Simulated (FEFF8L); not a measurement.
# EXAFS of Bi₂Te₂Se at the Bi L₃ edge at several temperatures

Bi₂Te₂Se (space group R3̄m, No. 166); a = 4.322 Å and c = 31.757 Å. The EXAFS of the Bi atoms was computed with FEFF from the structure: scattering paths within 6.3 Å, amplitude factor 0.9. Left: the oscillations, weighted by k². Right: the size of their Fourier transform over k from 3 to 14.5 1/Å. The nearest neighbours are three Te at 3.05 Å, three Se at 3.11 Å, six Bi at 4.32 Å and three Bi at 4.47 Å.

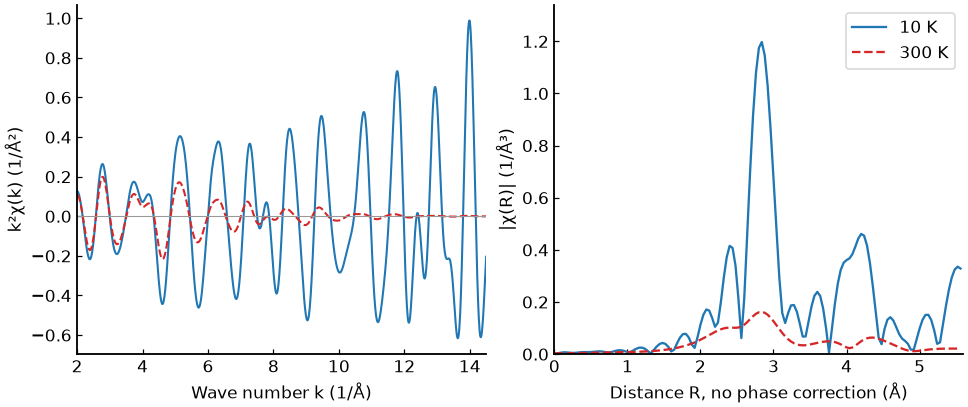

From 10 to 300 K the oscillations between 8 and 12 1/Å shrink to 6 % of their size, and the transform's peak at 2.83 Å, the highest at 10 K, to 14 %. The thermal motion of the atoms smears the distances, which damps the signal more the larger k is. Its size comes from a correlated Debye model with an assumed Debye temperature of 130 K, not from measured or computed vibrations. One Debye temperature serves for all pairs, so stiff bonds are damped too much and soft ones too little. The atoms keep the same mean places at all temperatures: expansion and changes of structure are left out. The cell is a computed one, so distances may differ a little from measured ones.

Measured cost of the runs behind these results (FEFF8L, Bi2Te2Se, core hole full), all on 1 thread of Arm Neoverse N1, shared host:

| run | wall time |
| --- | --- |
| EXAFS paths | 17 s |
| EXAFS from stored paths | 0.07 s |

Each time is that of one step. Some steps read the files of earlier runs, which need not all be listed here.
